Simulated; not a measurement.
# V_Mg-Te_S (0) in a 56-atom cell of MgSc2S4 (Fd-3m)

One charge state (0) of a complex in MgSc2S4 (Fd-3m), run in a cell of 56 host atoms with 1 site emptied and Te put on another atom's site.

Main program and level: unnamed code; plane-wave PAW DFT, PBEsol; relaxation and single points of a defect supercell.

## 1. Starting point

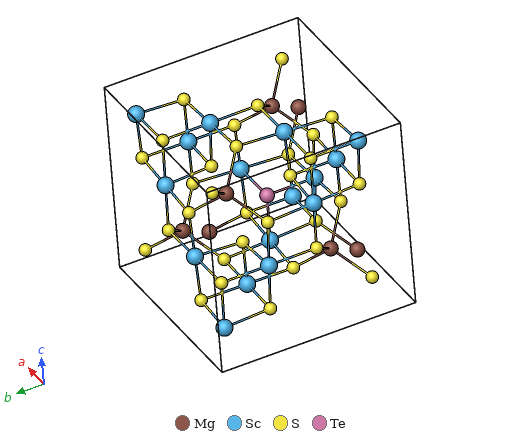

The cell as given, from a free direction (magnesium brown, scandium blue, sulfur yellow, tellurium pink).

The cell holds 55 atoms: 7 Mg, 16 Sc, 31 S and 1 Te. Cell: a = 10.581 Å, b = 10.581 Å, c = 10.581 Å, α = 90.0°, β = 90.0°, γ = 90.0°. It derives from MgSc2S4 (space group Fd-3m). Nearest the centre at fractional (0.317, 0.683, 0.683): Te25 at 1.22 Å, S53 at 3.07 Å, S41 at 3.07 Å, S37 at 3.07 Å, Sc17 at 3.38 Å, Sc11 at 3.38 Å, Sc12 at 3.38 Å, S29 at 3.91 Å.

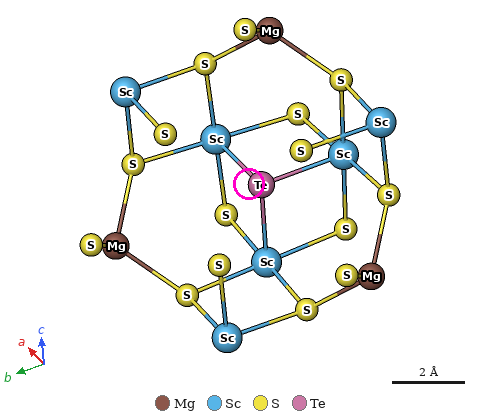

The atoms within 5 Å of the centre. A ring marks the centre wherever it is empty.

Known beforehand: the electronic dielectric constant, 6.61, and the static one, 15.67, from a response run on this crystal (DFPT, PBEsol) at that run's own cell.

The cell's shortest repeat is 10.6 Å.

The run is spin-polarised, with the moment locked to 2 μB.

## 2. Relaxing the atoms, PBEsol

Each atom starts 0.05 Å or so off its site in a random direction: a symmetric start keeps its symmetry, and would miss off-centre moves and Jahn–Teller distortions. Forces are taken at one point at (¼, ¼, ¼). The moment is locked at 2 μB to get this spin state; other moments, where tried, are runs of their own.

The input, q0_M2.relax/input.yaml:

```yaml
crystal:
  lattice:
    - [10.58071308, 0.0, 0.0]
    - [0.0, 10.58071308, 0.0]
    - [0.0, 0.0, 10.58071308]
  atoms:
    - { symbol: Mg, position: [0.0, 0.0, 0.0] }
    - { symbol: Mg, position: [0.0, 0.5, 0.5] }
    - { symbol: Mg, position: [0.5, 0.0, 0.5] }
    - { symbol: Mg, position: [0.5, 0.5, 0.0] }
    - { symbol: Mg, position: [0.25, 0.25, 0.25] }
    - { symbol: Mg, position: [0.75, 0.25, 0.75] }
    - { symbol: Mg, position: [0.75, 0.75, 0.25] }
    - { symbol: Sc, position: [0.125, 0.125, 0.625] }
    - { symbol: Sc, position: [0.125, 0.625, 0.125] }
    - { symbol: Sc, position: [0.625, 0.125, 0.125] }
    - { symbol: Sc, position: [0.625, 0.625, 0.625] }
    - { symbol: Sc, position: [0.375, 0.375, 0.625] }
    - { symbol: Sc, position: [0.375, 0.875, 0.125] }
    - { symbol: Sc, position: [0.875, 0.375, 0.125] }
    - { symbol: Sc, position: [0.875, 0.875, 0.625] }
    - { symbol: Sc, position: [0.375, 0.125, 0.875] }
    - { symbol: Sc, position: [0.375, 0.625, 0.375] }
    - { symbol: Sc, position: [0.875, 0.125, 0.375] }
    - { symbol: Sc, position: [0.875, 0.625, 0.875] }
    - { symbol: Sc, position: [0.125, 0.375, 0.875] }
    - { symbol: Sc, position: [0.125, 0.875, 0.375] }
    - { symbol: Sc, position: [0.625, 0.375, 0.375] }
    - { symbol: Sc, position: [0.625, 0.875, 0.875] }
    - { symbol: S, position: [0.38308278, 0.11691722, 0.11691722] }
    - { symbol: Te, position: [0.38308278, 0.61691722, 0.61691722] }
    - { symbol: S, position: [0.88308278, 0.11691722, 0.61691722] }
    - { symbol: S, position: [0.88308278, 0.61691722, 0.11691722] }
    - { symbol: S, position: [0.36691722, 0.36691722, 0.86691722] }
    - { symbol: S, position: [0.36691722, 0.86691722, 0.36691722] }
    - { symbol: S, position: [0.86691722, 0.36691722, 0.36691722] }
    - { symbol: S, position: [0.86691722, 0.86691722, 0.86691722] }
    - { symbol: S, position: [0.36691722, 0.13308278, 0.63308278] }
    - { symbol: S, position: [0.36691722, 0.63308278, 0.13308278] }
    - { symbol: S, position: [0.86691722, 0.13308278, 0.13308278] }
    - { symbol: S, position: [0.86691722, 0.63308278, 0.63308278] }
    - { symbol: S, position: [0.11691722, 0.11691722, 0.38308278] }
    - { symbol: S, position: [0.11691722, 0.61691722, 0.88308278] }
    - { symbol: S, position: [0.61691722, 0.11691722, 0.88308278] }
    - { symbol: S, position: [0.61691722, 0.61691722, 0.38308278] }
    - { symbol: S, position: [0.38308278, 0.38308278, 0.38308278] }
    - { symbol: S, position: [0.38308278, 0.88308278, 0.88308278] }
    - { symbol: S, position: [0.88308278, 0.38308278, 0.88308278] }
    - { symbol: S, position: [0.88308278, 0.88308278, 0.38308278] }
    - { symbol: S, position: [0.13308278, 0.36691722, 0.63308278] }
    - { symbol: S, position: [0.13308278, 0.86691722, 0.13308278] }
    - { symbol: S, position: [0.63308278, 0.36691722, 0.13308278] }
    - { symbol: S, position: [0.63308278, 0.86691722, 0.63308278] }
    - { symbol: S, position: [0.13308278, 0.13308278, 0.86691722] }
    - { symbol: S, position: [0.13308278, 0.63308278, 0.36691722] }
    - { symbol: S, position: [0.63308278, 0.13308278, 0.36691722] }
    - { symbol: S, position: [0.63308278, 0.63308278, 0.86691722] }
    - { symbol: S, position: [0.11691722, 0.38308278, 0.11691722] }
    - { symbol: S, position: [0.11691722, 0.88308278, 0.61691722] }
    - { symbol: S, position: [0.61691722, 0.38308278, 0.61691722] }
    - { symbol: S, position: [0.61691722, 0.88308278, 0.11691722] }
  host:
    repeats: [1, 1, 1]
    atoms:
      - { symbol: Mg, position: [0.0, 0.0, 0.0] }
      - { symbol: Mg, position: [0.0, 0.5, 0.5] }
      # ... 54 more atoms of the perfect host
basis:
  ecutwfc: 420
  xc_grid: 2
hamiltonian:
  xc: pbesol
kpoints:
  mp_grid: { grid: [1, 1, 1], shift: [0.25, 0.25, 0.25] }
magnetization:
  spin_polarized: true
  initial_magnetization: 2
  spin_locking: { lock_magnetization: hard }
scf:
  occupations: { method: fixed }
  max_iter: 80
output:
  forces: true
  charged_corrections:
    epsilon: 6.61
    static_epsilon: 15.67
    defect_position: [0.316541, 0.683459, 0.683459]
relax:
  f_tol: 0.02
  max_steps: 80
  random_displacement: { amplitude: 0.05, seed: 4466 }
checkpoint:
  write: "../q0_M2.relax.run"
  compress: false
  write_wavefunctions: true
  write_every: 100000
```

The run is started by

```sh
$ dft run input.yaml --threads 4 --pin off --max-ram 14131MiB --backend cpu --events-out ev --progress --plain --runs-dir out
```

Numbers of over 12 decimals in the logs are rounded to 6 here.

The log of the run:

```text
[... repeated set-up lines and file paths are left out, and long positions are rounded to six places ...]
Engine: dft, x86_64-unknown-linux-gnu
Pseudopotentials: kind: paw
Pseudopotential: Mg, paw, valence charge 10, recommended cutoff 420 eV (normal), Mg.paw
Pseudopotential: Sc, paw, valence charge 11, recommended cutoff 420 eV (normal), Sc.paw
Pseudopotential: S, paw, valence charge 6, recommended cutoff 420 eV (normal), S.paw
Pseudopotential: Te, paw, valence charge 16, recommended cutoff 420 eV (normal), Te.paw
Functional definition: PBEsol
  exchange = pbesol_x
  correlation = pbesol_c
Crystal: 55 atoms, lattice volume = 1184.527 Å³
Basis set: ecut = 420 eV, 23031 PW (Γ), exchange–correlation on 144×144×144 points (8 copies of the dense FFT grid, shifted against one another)
Bands: 280, of which v1, the nominal top of the filled ones, is band 224 counted from 1 (223 counted from 0)
Symmetry: 1 space group operations
k-points: 1
Non-local potential: Mg, projectors of the file, l = 0: 3, l = 1: 2, l = 2: 1
Non-local potential: Sc, projectors of the file, l = 0: 3, l = 1: 2, l = 2: 3, l = 3: 1
Non-local potential: S, projectors of the file, l = 0: 2, l = 1: 2, l = 2: 2
Non-local potential: Te, projectors of the file, l = 0: 2, l = 1: 2, l = 2: 2, l = 3: 2
PAW form: soft (Blöchl's): semilocal exchange-correlation on the pseudo side does not see the compensation charge
PAW frozen core: Mg, regenerated for the run's functional, and the local potential with it (the file was generated under x = pbe(κ = 0.804, μ = 0.219515), c = pbe(β = 0.066725))
PAW frozen core: Sc, regenerated for the run's functional, and the local potential with it (the file was generated under x = pbe(κ = 0.804, μ = 0.219515), c = pbe(β = 0.066725))
PAW frozen core: S, regenerated for the run's functional, and the local potential with it (the file was generated under x = pbe(κ = 0.804, μ = 0.219515), c = pbe(β = 0.066725))
PAW frozen core: Te, regenerated for the run's functional, and the local potential with it (the file was generated under x = pbe(κ = 0.804, μ = 0.219515), c = pbe(β = 0.066725))
PAW one-centre angular grid: Mg, 110 points (default); XC on 64 Gauss nodes
PAW one-centre angular grid: Sc, 590 points (default); XC on 64 Gauss nodes
PAW one-centre angular grid: S, 110 points (default); XC on 64 Gauss nodes
PAW one-centre angular grid: Te, 590 points (default); XC on 64 Gauss nodes
Initial density: superposition of atomic densities (chi_scale 0.1, normalization cell, long waves kept (reshape's long-wave potential 0.13 eV rms))
Starting moments: Σ|m| = 2 μB on 55 of 55 sites
Initial wavefunctions: pseudopotential atomic-orbital guess
Functional: x = pbesol(κ = 0.804, μ = 0.123457), c = pbesol(β = 0.046)
SCF iter   1: F=—  HF=-81603.675983 eV  |F-HF|=—  |Δ(HF+E_count)|=         —  Δρ=2.13e-2 (↑1.95e-2 ↓2.13e-2)  dr2=5.00e1  dr2_m=6.03e-2  M=2.000 μB ∫|m|=2.009 μB  β_m=0.30  ethr=3.10e-3  ⟨swp⟩=4.0  Hψ=1716  notcnv=0  defer=104
preconditioner: auto → Resta (q_TF=auto, 2.320 Å⁻¹)  ε∞=7.2  [insulator: Δε(μ)=0.162 eV  Ē_g=6.925 eV  n_scr=250 (ndim 8)  ℏωp=17.2 eV  f_vac=0.002  ε∞_Penn≈7.2]
spin=Collinear: Resta preconditioning applied to the charge; magnetization (m = ρ↑ − ρ↓) channel mixes plain (no charge-response kernel on spin).
SCF iter   2: F=—  HF=-81597.511324 eV  |F-HF|=—  |Δ(HF+E_count)|=    6.16e0  Δρ=1.29e-2 (↑1.22e-2 ↓1.29e-2)  dr2=1.67e1  dr2_m=2.82e-2  M=2.000 μB ∫|m|=2.018 μB  β_m=0.48  ethr=3.10e-3  ⟨swp⟩=2.5  Hψ=790  notcnv=0  defer=107
SCF iter   3: F=—  HF=-81594.457649 eV  |F-HF|=—  |Δ(HF+E_count)|=    3.05e0  Δρ=4.98e-3 (↑4.88e-3 ↓4.98e-3)  dr2=2.27e0  dr2_m=4.97e-3  M=2.000 μB ∫|m|=2.059 μB  β_m=0.58  ethr=3.10e-3  ⟨swp⟩=2.5  Hψ=658  notcnv=0  defer=104
SCF iter   4: F=—  HF=-81594.166351 eV  |F-HF|=—  |Δ(HF+E_count)|=   2.91e-1  Δρ=1.60e-3 (↑1.55e-3 ↓1.60e-3)  dr2=1.74e-1  dr2_m=6.84e-4  M=2.000 μB ∫|m|=2.103 μB  β_m=0.74  ethr=5.07e-4  ⟨swp⟩=2.5  Hψ=657  notcnv=0  defer=107
SCF iter   5: F=—  HF=-81594.200637 eV  |F-HF|=—  |Δ(HF+E_count)|=   3.43e-2  Δρ=7.95e-4 (↑6.23e-4 ↓7.95e-4)  dr2=4.32e-2  dr2_m=4.74e-4  M=2.000 μB ∫|m|=2.107 μB  β_m=0.75  ethr=3.88e-5  ⟨swp⟩=2.5  Hψ=662  notcnv=0  defer=108
SCF iter   6: F=—  HF=-81594.211713 eV  |F-HF|=—  |Δ(HF+E_count)|=   1.11e-2  Δρ=2.78e-4 (↑2.49e-4 ↓2.78e-4)  dr2=4.66e-3  dr2_m=3.82e-5  M=2.000 μB ∫|m|=2.109 μB  β_m=0.87  ethr=9.65e-6  ⟨swp⟩=2.5  Hψ=730  notcnv=0  defer=108
SCF iter   7: F=—  HF=-81594.217995 eV  |F-HF|=—  |Δ(HF+E_count)|=   6.28e-3  Δρ=1.49e-4 (↑1.12e-4 ↓1.49e-4)  dr2=1.45e-3  dr2_m=1.84e-5  M=2.000 μB ∫|m|=2.108 μB  β_m=0.80  ethr=1.04e-6  ⟨swp⟩=2.0  Hψ=769  notcnv=0  defer=108
SCF iter   8: F=—  HF=-81594.218379 eV  |F-HF|=—  |Δ(HF+E_count)|=   3.83e-4  Δρ=3.55e-5 (↑3.54e-5 ↓3.55e-5)  dr2=8.26e-5  dr2_m=3.56e-7  M=2.000 μB ∫|m|=2.107 μB  β_m=0.90  ethr=3.23e-7  ⟨swp⟩=2.0  Hψ=704  notcnv=0  defer=107
SCF iter   9: F=-81594.218480 eV  HF=-81594.218477 eV  |F-HF|=2.76e-6  |Δ(HF+E_count)|=   9.85e-5  Δρ=1.14e-5 (↑1.09e-5 ↓1.14e-5)  dr2=9.34e-6  dr2_m=2.45e-8  M=2.000 μB ∫|m|=2.107 μB  ethr=2.23e-9  ⟨swp⟩=3.0  Hψ=2179  notcnv=0
SCF 1 converged in 9 iterations: F = -81594.218480 eV  dr2 = 9.34e-6
  greatest PAW one-centre occupation: 1.000 electrons in one spin orbital (limit 2), on the Mg atom at site 5 (counted from 0), in its partial waves of l = 0
relax step   1: F+E_penalty+E_count = -81594.21848005 eV  Δ(F+E_penalty+E_count) = +0.000e0 eV  max|allowed force component| = 2.505e0 eV/Å  Δτ_max = 0.0000 Å  (9 SCF iters, dr2 threshold 1.00e-5 eV, accepted)
[... the SCF cycles and remarks between the steps are left out from here to the last step ...]
relax step   2: F+E_penalty+E_count = -81595.35004102 eV  Δ(F+E_penalty+E_count) = -1.132e0 eV  max|allowed force component| = 9.671e-1 eV/Å  Δτ_max = 0.1949 Å  (6 SCF iters, dr2 threshold 1.00e-4 eV, accepted)
relax step   3: F+E_penalty+E_count = -81595.84440496 eV  Δ(F+E_penalty+E_count) = -4.944e-1 eV  max|allowed force component| = 3.549e-1 eV/Å  Δτ_max = 0.1949 Å  (6 SCF iters, dr2 threshold 5.85e-5 eV, accepted)
relax step   4: F+E_penalty+E_count = -81595.85217650 eV  Δ(F+E_penalty+E_count) = -7.772e-3 eV  max|allowed force component| = 2.543e-1 eV/Å  Δτ_max = 0.1412 Å  (6 SCF iters, dr2 threshold 1.70e-5 eV, accepted)
relax step   5: F+E_penalty+E_count = -81595.93582665 eV  Δ(F+E_penalty+E_count) = -8.365e-2 eV  max|allowed force component| = 7.404e-2 eV/Å  Δτ_max = 0.0905 Å  (6 SCF iters, dr2 threshold 8.71e-6 eV, accepted)
relax step   6: F+E_penalty+E_count = -81595.94160501 eV  Δ(F+E_penalty+E_count) = -5.778e-3 eV  max|allowed force component| = 4.436e-2 eV/Å  Δτ_max = 0.0222 Å  (6 SCF iters, dr2 threshold 4.65e-7 eV, accepted)
relax step   7: F+E_penalty+E_count = -81595.94354906 eV  Δ(F+E_penalty+E_count) = -1.944e-3 eV  max|allowed force component| = 1.801e-2 eV/Å  Δτ_max = 0.0233 Å  (7 SCF iters, accepted)
SCF iter   1: F=—  HF=-81595.943174 eV  |F-HF|=—  |Δ(HF+E_count)|=         —  Δρ=1.67e-4 (↑1.38e-4 ↓1.67e-4)  dr2=9.44e-4  dr2_m=5.26e-5  M=2.000 μB ∫|m|=2.074 μB  β_m=0.30  ethr=2.50e-6  ⟨swp⟩=5.0  Hψ=1136  notcnv=0  defer=108
SCF iter   2: F=—  HF=-81595.943117 eV  |F-HF|=—  |Δ(HF+E_count)|=   5.76e-5  Δρ=1.16e-4 (↑1.00e-4 ↓1.16e-4)  dr2=4.10e-4  dr2_m=2.59e-5  M=2.000 μB ∫|m|=2.074 μB  β_m=0.61  ethr=2.11e-7  ⟨swp⟩=1.5  Hψ=601  notcnv=0  defer=108
SCF iter   3: F=—  HF=-81595.943108 eV  |F-HF|=—  |Δ(HF+E_count)|=   8.33e-6  Δρ=2.12e-5 (↑2.00e-5 ↓2.12e-5)  dr2=1.98e-5  dr2_m=7.98e-7  M=2.000 μB ∫|m|=2.073 μB  β_m=0.68  ethr=9.16e-8  ⟨swp⟩=2.0  Hψ=660  notcnv=0  defer=98
SCF iter   4: F=—  HF=-81595.944043 eV  |F-HF|=—  |Δ(HF+E_count)|=   9.35e-4  Δρ=5.66e-6 (↑5.64e-6 ↓5.66e-6)  dr2=1.98e-6  dr2_m=2.44e-8  M=2.000 μB ∫|m|=2.073 μB  β_m=0.76  ethr=4.41e-9  ⟨swp⟩=2.0  Hψ=799  notcnv=0  defer=98
SCF iter   5: F=—  HF=-81595.944043 eV  |F-HF|=—  |Δ(HF+E_count)|=   2.08e-7  Δρ=2.23e-6 (↑2.00e-6 ↓2.23e-6)  dr2=3.15e-7  dr2_m=4.54e-9  M=2.000 μB ∫|m|=2.073 μB  β_m=0.83  ethr=4.41e-10  ⟨swp⟩=2.0  Hψ=884  notcnv=0  defer=98
iter 6 did not close the SCF: its close was put off for a magnetic moment that had not settled (scf_convergence_deferred on its scf_iter line)
SCF iter   6: F=-81595.944043 eV  HF=-81595.944043 eV  |F-HF|=3.26e-9  |Δ(HF+E_count)|=   4.31e-8  Δρ=7.49e-7 (↑6.84e-7 ↓7.49e-7)  dr2=4.21e-8  dr2_m=5.70e-10  M=2.000 μB ∫|m|=2.073 μB  β_m=0.87  ethr=2.23e-11  ⟨swp⟩=4.0  Hψ=1778  notcnv=0
SCF iter   7: F=-81595.944043 eV  HF=-81595.944043 eV  |F-HF|=5.97e-10  |Δ(HF+E_count)|=   1.10e-8  Δρ=2.70e-7 (↑2.63e-7 ↓2.70e-7)  dr2=5.63e-9  dr2_m=4.80e-11  M=2.000 μB ∫|m|=2.073 μB  ethr=9.39e-12  ⟨swp⟩=1.0  Hψ=1291  notcnv=0
SCF 8 converged in 7 iterations: F = -81595.944043 eV  dr2 = 5.63e-9
relax step   8: F+E_penalty+E_count = -81595.94404321 eV  Δ(F+E_penalty+E_count) = -4.942e-4 eV  max|allowed force component| = 6.970e-3 eV/Å  Δτ_max = 0.0159 Å  (7 SCF iters, accepted)
NSCF: frozen V_eff on 1 k-points
the band table was solved once a step of the walk had ended and its energy, with any forces and stress, was formed, with the checks that follow a solve (2417 applications of the Hamiltonian). They found nothing against the state; [...]
SCF converged after 7 iterations
Stability checked in part: among states of this total moment the steps that led to this state did not find it unstable. No probe was made; neither looks for a lower state of another moment (fixed_total_moment; see scf.lower_state_search)
Magnetization: 2.0000 μB (225.0000 up, 223.0000 down)
Absolute magnetization: 2.0809 μB (∫|ρ↑−ρ↓|, with the PAW one-centre terms)
Spin contamination: 0.0033 ħ² per cell (⟨S²⟩ above its minimum at these occupations)
Per-site moments (μB) at R_I (Å): [(0.000778722, 1.002156), (0.000816059, 1.003255), (0.00040912, 1.003285), [... 52 left out ...]
Free energy (F): -81595.944043 eV
Harris-Foulkes:  -81595.944043 eV  (|F-HF|=5.97e-10)
Internal energy: -81595.944043 eV  (E = F + TS)
E sigma→0 (E₀):  -81595.944043 eV
Fermi energy:    5.993492 (↑ 5.993492, ↓ 5.933612) eV
--- Per-component energies (eV) ---
  E_band       = -5764.893813
  E_kinetic    = 8234.117949
  E_local      = -33245.077198  (includes V_loc(G=0)·N_el)
  E_nonlocal   = 2544.656222
  E_hartree    = 12214.669229
  E_xc         = -4991.994971
  E_vxc        = -5175.213542  (∫ρ·V_xc dr)
  E_paw        = -39560.781722  (= ΣΔE_a)
  E_vpaw       = -2552.718213  (= ΣTr[D̂ρ^β])
  E_aug_tail   = 0.000001  (compensation charges beyond the density's cutoff)
  E_ewald      = -26796.305233
  E_core_change = 4.771680  (= ΣΔE_core)
  E_smearing   = -0.000000  (= −TS)
  E_closure    = -0.000000  (closes the sum)
  Σ components = -81595.944043   (vs F -81595.944043, Δ=0.00e0)
--- Forces (eV/Å), atoms counted from 1 ---
  atom   1  Mg    -0.00318150     0.00280720     0.00247749
  atom   2  Mg    -0.00075950     0.00052398    -0.00135601
  [... 8 atoms left out ...]
  atom  11  Sc    -0.00144415     0.00175400     0.00037574
  atom  12  Sc     0.00027149     0.00503610    -0.00028412
  [... 4 atoms left out ...]
  atom  17  Sc    -0.00099118     0.00112177     0.00696977
  [... 7 atoms left out ...]
  atom  25  Te     0.00205455    -0.00193821    -0.00134023
  [... 3 atoms left out ...]
  atom  29  S      0.00172691    -0.00041995     0.00051763
  [... 7 atoms left out ...]
  atom  37  S      0.00079154    -0.00108389    -0.00127221
  [... 3 atoms left out ...]
  atom  41  S      0.00095597    -0.00078351    -0.00308475
  [... 2 atoms left out ...]
  atom  44  S      0.00012674    -0.00233645    -0.00015222
  [... 2 atoms left out ...]
  atom  47  S     -0.00089125    -0.00052007    -0.00068276
  [... 5 atoms left out ...]
  atom  53  S     -0.00033876    -0.00074494    -0.00149997
  [... 2 atoms left out ...]
  max |Σ_I F_I| component: 3.17e-5 eV/Å
--- Band table (eV) ---
  k-point 0 ↑: bands = ["-68.5355", "-68.5352", "-68.5179", "-68.5070", [... 272 left out ...] "10.0465", "10.0626", "10.0844", "10.0967"]
  k-point 0 ↓: bands = ["-68.5350", "-68.5347", "-68.5177", "-68.5069", [... 272 left out ...] "10.0565", "10.0717", "10.1070", "10.1144"]
--- Relaxed structure (8 steps of the walk, 8 accepted, 0 SCFs on fresh bases) ---
  F+E_penalty+E_count = -81595.94404321 eV   max|allowed force component| = 6.970e-3 eV/Å
  atoms:
    - { symbol: Mg, position: [0.002076, -0.001500, -0.000916] }
    - { symbol: Mg, position: [0.005363, 0.498502, 0.499139] }
    [... 8 atoms left out ...]
    - { symbol: Sc, position: [0.635510, 0.628818, 0.629406] }
    - { symbol: Sc, position: [0.369897, 0.361906, 0.623266] }
    [... 4 atoms left out ...]
    - { symbol: Sc, position: [0.369936, 0.622643, 0.362394] }
    [... 7 atoms left out ...]
    - { symbol: Te, position: [0.349090, 0.648547, 0.649031] }
    [... 3 atoms left out ...]
    - { symbol: S, position: [0.366567, 0.862549, 0.367724] }
    [... 7 atoms left out ...]
    - { symbol: S, position: [0.120970, 0.614936, 0.876994] }
    [... 3 atoms left out ...]
    - { symbol: S, position: [0.385113, 0.883996, 0.884529] }
    [... 2 atoms left out ...]
    - { symbol: S, position: [0.131110, 0.359169, 0.631849] }
    [... 2 atoms left out ...]
    - { symbol: S, position: [0.637947, 0.867644, 0.634527] }
    [... 5 atoms left out ...]
    - { symbol: S, position: [0.121048, 0.876346, 0.615525] }
    [... 2 atoms left out ...]
```

Run time: 7.6 min. Hardware: 4 threads of AMD EPYC 7571, shared host; peak memory 3.6 GiB; 30 min of CPU time.

[end of part 1 of 2]

[Logs are printed without paths, hosts, clocks, repeated set-up lines and the standing remarks that a program may print on its own settings, such as how far it seeks lower states.]

[Hosts, paths, dates, database ids (printed as entryN), source tags and the programs' standing remarks are cut or masked in the printed files.]

[A defect's name tells the site on which it was built; relaxed atoms can leave that site.]

[For some hosts the program warned that the k-mesh of the response run may be too coarse for force constants and the static dielectric constant; such warnings are not shown here.]
